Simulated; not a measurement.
**C₂H₇AlSn: reading failed and doubtful runs**

4 inputs were typed for C₂H₇AlSn. Each is run as it stands; the log then has to tell whether the result can be used.

The runs use an electronic-structure code, Gaussian basis; the settings change from run to run.

## (1) The molecule

The structure was relaxed beforehand with PBE0-D4 in a triple-zeta def2 set. Sn takes a core potential in def2 sets; no spin-orbit term is included.

SMILES `[CH3][Al]1[CH2][SnH2]1`, 11 atoms, charge 0, spin multiplicity 1.

Atoms are counted from 1 here; the program's logs count them from 0.

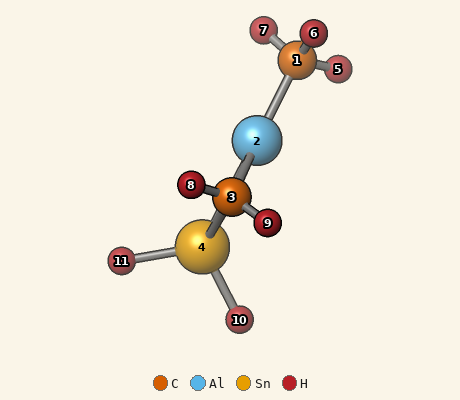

The geometry (carbon orange, aluminium blue, tin amber, hydrogen red); atoms are numbered from 1 in the order of the file.

Coordinates:

```csv
atom,x (Å),y (Å),z (Å)
C1,-1.6846,1.7305,-0.1193
Al2,-0.3344,0.3349,-0.0350
C3,0.6226,-0.9245,1.0545
Sn4,1.4590,-1.1748,-1.0406
H5,-1.2489,2.6600,-0.4977
H6,-2.1280,1.9274,0.8599
H7,-2.4829,1.4470,-0.8117
H8,0.1232,-1.8210,1.4281
H9,1.3551,-0.5837,1.7891
H10,3.1422,-0.8629,-1.0423
H11,1.2424,-2.7898,-1.5646
```

## (2) Try 1

File in.yaml:

```yaml
crystal:
  periodic: [false, false, false]
  atoms:
    - {symbol: C, position_ang: [-1.684594, 1.730487, -0.119258]}
    - {symbol: Al, position_ang: [-0.334441, 0.334868, -0.034983]}
    - {symbol: C, position_ang: [0.622559, -0.924529, 1.054495]}
    - {symbol: Sn, position_ang: [1.458957, -1.174812, -1.040595]}
    - {symbol: H, position_ang: [-1.248874, 2.660030, -0.497655]}
    - {symbol: H, position_ang: [-2.127970, 1.927363, 0.859873]}
    - {symbol: H, position_ang: [-2.482940, 1.446965, -0.811673]}
    - {symbol: H, position_ang: [0.123193, -1.821016, 1.428100]}
    - {symbol: H, position_ang: [1.355056, -0.583690, 1.789101]}
    - {symbol: H, position_ang: [3.142197, -0.862907, -1.042321]}
    - {symbol: H, position_ang: [1.242357, -2.789759, -1.564582]}
basis:
  gaussian: {orbitals: def2-TZVP, fitting: {mean_field: cc-pVTZ-jkfit}}
hamiltonian: {xc: {name: B3LYP5}}
output: {forces: true}
```

Started as:

```sh
dft run in.yaml --threads 4 --pin off --events-out ev --progress --plain --max-ram 10444MiB
```

Output:

```text
Functional definition: B3LYP5
  name "B3LYP5"
  cite "Stephens, Devlin, Chabalowski & Frisch, J. Phys. Chem. 98, 11623 (1994) doi:10.1021/j100096a001"
  cite "Becke, Phys. Rev. A 38, 3098 (1988) doi:10.1103/PhysRevA.38.3098"
  cite "Lee, Yang & Parr, Phys. Rev. B 37, 785 (1988) doi:10.1103/PhysRevB.37.785"
  cite "Vosko, Wilk & Nusair, Can. J. Phys. 58, 1200 (1980) doi:10.1139/p80-159"
  parameter a0 = 0.2
  parameter ax = 0.72
  parameter ac = 0.81
  exchange = (1 - a0 - ax)*slater_x + ax*b88_x + a0*exact_x
  correlation = (1 - ac)*vwn5_c + ac*lyp_c
Error: <dir> the basis set cc-pVTZ-JKFIT has no functions for Sn
```

It took 0.05 s on 4 threads of Intel Xeon 6975P-C, shared host.

**Diagnosis.** Refused before any calculation. The fitting set named has no entry for an element of this molecule. Cure: leave the fitting key out, or name a set that covers all elements and suits the basis.

## (3) Try 2

File in.yaml:

```yaml
crystal:
  periodic: [false, false, false]
  atoms:
    - {symbol: C, position_ang: [-1.200308, 1.224307, -0.064696]}
    - {symbol: Al, position_ang: [-0.218624, 0.182692, -0.040980]}
    - {symbol: C, position_ang: [0.377353, -0.540088, 0.625603]}
    - {symbol: Sn, position_ang: [1.057488, -0.689366, -0.738660]}
    - {symbol: H, position_ang: [-0.899457, 1.870794, -0.379087]}
    - {symbol: H, position_ang: [-1.257117, 1.319551, 0.586780]}
    - {symbol: H, position_ang: [-1.752058, 0.842995, -0.476422]}
    - {symbol: H, position_ang: [0.069744, -1.104536, 0.875071]}
    - {symbol: H, position_ang: [0.945909, -0.445048, 1.261161]}
    - {symbol: H, position_ang: [1.903712, -0.625955, -0.647125]}
    - {symbol: H, position_ang: [0.772141, -1.946760, -1.133011]}
basis:
  gaussian: {orbitals: ANO-RCC-VTZP}
hamiltonian: {xc: {name: wB97X}}
output: {forces: true}
```

The command is unchanged.

Output:

```text
Functional definition: wB97X
  name "wB97X"
  cite "Chai & Head-Gordon, J. Chem. Phys. 128, 084106 (2008) doi:10.1063/1.2834918"
  cite "Becke, J. Chem. Phys. 107, 8554 (1997) doi:10.1063/1.475007"
  parameter omega = 0.3/bohr
  parameter cx = 0.157706
  parameter cx1 = 0.726479
  parameter cx2 = 1.04760
  parameter cx3 = -5.70635
  parameter cx4 = 13.2794
  parameter css1 = -4.33879
  parameter css2 = 18.2308
  parameter css3 = -31.7430
  parameter css4 = 17.2901
  parameter cos1 = 2.37031
  parameter cos2 = -11.3995
  parameter cos3 = 6.58405
  parameter cos4 = -3.78132
  # The coefficients of nought are those of the uniform gas.
  exchange = spin_sum(e_x_unif_sr(omega)*poly(b97_u_x, 1 - cx, cx1, cx2, cx3, cx4)) + cx*exact_x_sr(omega)
      + exact_x_lr(omega)
  correlation = spin_sum(e_c_pw_same_spin*poly(b97_u_same, 1, css1, css2, css3, css4))
      + integral(e_c_pw_opposite_spin*poly(b97_u_opposite, 1, cos1, cos2, cos3, cos4))
1955 factors; their error is unknown
453 factors; integrals over basis functions are off by at most 1.8e-6 eV
mean field evaluation 1: about -176765.3057 eV, gradient 1.3e2 eV
mean field evaluation 2: about -176765.0008 eV, gradient 1.3e2 eV
mean field evaluation 4: about -176791.7024 eV, gradient 6.6e0 eV
mean field evaluation 8: about -176791.7657 eV, gradient 2.6e-1 eV
mean field evaluation 16: about -176791.8440 eV, gradient 9.7e-4 eV
mean field -176791.84398571 eV, -6496.9804326591 hartree, gradient 8.4e-5 eV, S^2 0.000000; 0 other end points of the search recorded, 0 dependent functions left out
the calculation of the forces begins
reference -176791.84390361 eV, -6496.9804296417 hartree; 41, 41 occupied and 219, 219 virtual orbitals, 1955 factors
Total energy: -176791.84390361 eV, -6496.9804296417 hartree
Relativity: scalar
Atom 0 at    -1.200308     1.224307    -0.064696 Å, force    -1.964052    -0.967541   -32.495154 eV/Å
Atom 1 at    -0.218624     0.182692    -0.040980 Å, force   -45.815168    46.359918   -31.252876 eV/Å
Atom 2 at     0.377353    -0.540088     0.625603 Å, force    36.657667    -6.994899    47.174052 eV/Å
Atom 3 at     1.057488    -0.689366    -0.738660 Å, force   -56.151804   -16.750054   -51.221461 eV/Å
Atom 4 at    -0.899457     1.870794    -0.379087 Å, force     9.316293    22.238494   -11.627200 eV/Å
Atom 5 at    -1.257117     1.319551     0.586780 Å, force    -6.856409     8.453668    57.167981 eV/Å
Atom 6 at    -1.752058     0.842995    -0.476422 Å, force   -18.695406   -11.115520   -13.110981 eV/Å
Atom 7 at     0.069744    -1.104536     0.875071 Å, force   -21.846958   -38.813772    17.769974 eV/Å
Atom 8 at     0.945909    -0.445048     1.261161 Å, force     9.245192     1.187468    11.199551 eV/Å
Atom 9 at     1.903712    -0.625955    -0.647125 Å, force    98.353051     7.438873    10.071356 eV/Å
Atom 10 at     0.772141    -1.946760    -1.133011 Å, force    -2.242405   -11.036636    -3.675240 eV/Å
Dipole moment:    -0.088502    -0.073591     0.515727 e Å
```

Run time: 17 s. Hardware: 4 threads of Intel Xeon 6975P-C, shared host; peak memory 1.6 GiB.

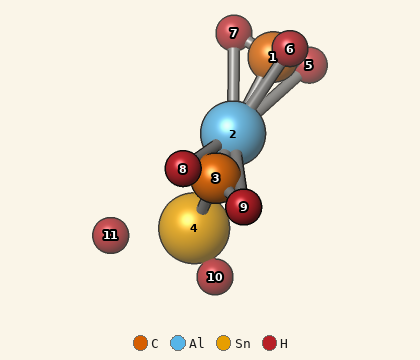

The geometry of this input.

What is wrong: The run converged, but a converged run isn't a right one. The geometry is squeezed well below its size. The shortest distance is 0.66 Å (C1–H6), against 1.09 Å in the relaxed molecule. Its coordinates are also moved off the relaxed structure. Its energy is no property of the relaxed molecule. To mend it, use the relaxed coordinates.

## (4) Try 3

File in.yaml:

```yaml
crystal:
  periodic: [false, false, false]
  atoms:
    - {symbol: C, position_ang: [-1.684594, 1.730487, -0.119258]}
    - {symbol: Al, position_ang: [-0.334441, 0.334868, -0.034983]}
    - {symbol: C, position_ang: [0.622559, -0.924529, 1.054495]}
    - {symbol: Sn, position_ang: [1.458957, -1.174812, -1.040595]}
    - {symbol: H, position_ang: [-1.248874, 2.660030, -0.497655]}
    - {symbol: H, position_ang: [-2.127970, 1.927363, 0.859873]}
    - {symbol: H, position_ang: [-2.482940, 1.446965, -0.811673]}
    - {symbol: H, position_ang: [0.123193, -1.821016, 1.428100]}
    - {symbol: H, position_ang: [1.355056, -0.583690, 1.789101]}
    - {symbol: H, position_ang: [3.142197, -0.862907, -1.042321]}
    - {symbol: H, position_ang: [1.242357, -2.789759, -1.564582]}
basis:
  gaussian: {orbitals: cc-pVTZ-rifit}
hamiltonian: {xc: {name: SPW92}}
output: {forces: true}
```

Same command.

Output:

```text
Functional definition: SPW92
  name "SPW92"
  cite "Dirac, Proc. Camb. Phil. Soc. 26, 376 (1930) doi:10.1017/S0305004100016108"
  cite "Slater, Phys. Rev. 81, 385 (1951) doi:10.1103/PhysRev.81.385"
  cite "Perdew & Wang, Phys. Rev. B 45, 13244 (1992) doi:10.1103/PhysRevB.45.13244"
  exchange = slater_x
  correlation = pw_c
Error: <dir> the basis set cc-pVTZ-RIFIT has no functions for Sn
```

Run time: 0.05 s. Hardware: 4 threads of Intel Xeon 6975P-C, shared host.

**Diagnosis.** Refused before any calculation. The basis set is misnamed or doesn't suit the job. Fix: name an orbital basis set that the library holds for every element here.

## (5) Try 4

File in.yaml:

```yaml
crystal:
  periodic: [false, false, false]
  atoms:
    - {symbol: C, position_ang: [-1.010757, 1.038292, -0.071555]}
    - {symbol: Al, position_ang: [-0.234109, 0.234408, -0.024488]}
    - {symbol: C, position_ang: [0.435791, -0.554717, 0.632697]}
    - {symbol: Sn, position_ang: [0.875374, -0.822368, -0.624357]}
    - {symbol: H, position_ang: [-0.749325, 1.862021, -0.348358]}
    - {symbol: H, position_ang: [-1.489579, 1.349154, 0.601911]}
    - {symbol: H, position_ang: [-1.738058, 0.868179, -0.487004]}
    - {symbol: H, position_ang: [0.086235, -1.274711, 0.999670]}
    - {symbol: H, position_ang: [0.948539, -0.408583, 1.252371]}
    - {symbol: H, position_ang: [2.199538, -0.604035, -0.625393]}
    - {symbol: H, position_ang: [0.745414, -1.952832, -1.095208]}
basis:
  gaussian: {orbitals: def2-TZVPD}
hamiltonian: {xc: {name: revPBE}}
accuracy: high
output: {forces: true}
```

Launched as before.

Output:

```text
Functional definition: revPBE
  name "revPBE"
  cite "Zhang & Yang, Phys. Rev. Lett. 80, 890 (1998) doi:10.1103/PhysRevLett.80.890"
  cite "Perdew, Burke & Ernzerhof, Phys. Rev. Lett. 77, 3865 (1996) doi:10.1103/PhysRevLett.77.3865"
  parameter kappa = 1.245
  parameter beta = 0.06672455060314922
  exchange = pbe_x(kappa = kappa, mu = beta*pi^2/3)
  correlation = pbe_c(beta = beta)
3787 factors; integrals over basis functions are off by at most 3.7e-9 eV
mean field evaluation 1: about -14493.6554 eV, gradient 1.7e2 eV
mean field evaluation 2: about -14247.0535 eV, gradient 3.1e2 eV
mean field evaluation 4: about -14541.7686 eV, gradient 3.0e1 eV
mean field evaluation 8: about -14543.3772 eV, gradient 6.8e-1 eV
mean field evaluation 16: about -14543.3657 eV, gradient 5.1e-4 eV
mean field -14543.36565742 eV, -534.4588300628 hartree, gradient 6.3e-8 eV, S^2 0.000000; 0 other end points of the search recorded, 0 dependent functions left out
the calculation of the forces begins
reference -14543.36566409 eV, -534.4588303081 hartree; 27, 27 occupied and 209, 209 virtual orbitals, 3787 factors
Total energy: -14543.36566409 eV, -534.4588303081 hartree
Atom 0 at    -1.010757     1.038292    -0.071555 Å, force   -47.822049    55.584562    -0.325801 eV/Å
Atom 1 at    -0.234109     0.234408    -0.024488 Å, force     7.506729    -4.771697   -13.922519 eV/Å
Atom 2 at     0.435791    -0.554717     0.632697 Å, force     1.189581   -18.565092    72.273978 eV/Å
Atom 3 at     0.875374    -0.822368    -0.624357 Å, force    38.401683   -20.204532   -69.640757 eV/Å
Atom 4 at    -0.749325     1.862021    -0.348358 Å, force     3.016891     8.937568    -4.078833 eV/Å
Atom 5 at    -1.489579     1.349154     0.601911 Å, force    -6.601321     4.609160    10.512858 eV/Å
Atom 6 at    -1.738058     0.868179    -0.487004 Å, force   -12.766456    -3.106787    -9.048789 eV/Å
Atom 7 at     0.086235    -1.274711     0.999670 Å, force    -5.734036    -9.771041     6.608480 eV/Å
Atom 8 at     0.948539    -0.408583     1.252371 Å, force    12.595052     4.051796    15.915175 eV/Å
Atom 9 at     2.199538    -0.604035    -0.625393 Å, force    12.099598     1.741081    -0.676683 eV/Å
Atom 10 at     0.745414    -1.952832    -1.095208 Å, force    -1.885672   -18.505018    -7.617109 eV/Å
Dipole moment:    -0.506202     0.262929     0.618638 e Å
```

Wall time 9.5 s (4 threads of Intel Xeon 6975P-C, shared host); peak memory 1.5 GiB.

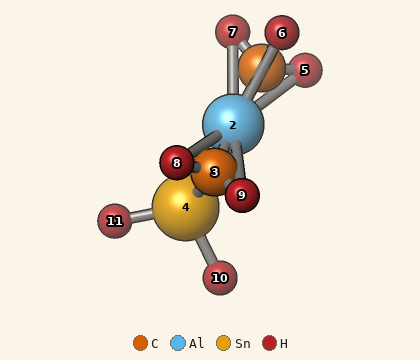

The geometry of this input.

What is wrong: The run converged, but a converged run isn't a right one. The geometry is squeezed well below its size. The shortest distance is 0.82 Å (C3–H9), against 1.09 Å in the relaxed molecule. Its energy is no property of the relaxed molecule. Cure: use the relaxed coordinates.

## (6) How the tries ended

```csv
try,level,ended,cause,time
1,B3LYP5/def2-TZVP,refused,the fitting set named has no entry for an element of this molecule,0.05 s
2,wB97X/ANO-RCC-VTZP,converged,the geometry is squeezed well below its size,17 s
3,SPW92/cc-pVTZ-rifit,refused,the basis set is misnamed or doesn't suit the job,0.05 s
4,revPBE/def2-TZVPD,converged,the geometry is squeezed well below its size,9.5 s
```

2 refused, 2 converged. A refusal costs next to no computing time. The dangerous case is the input that converges on a wrong geometry, charge, spin, basis or grid: often only a look at the input shows it.
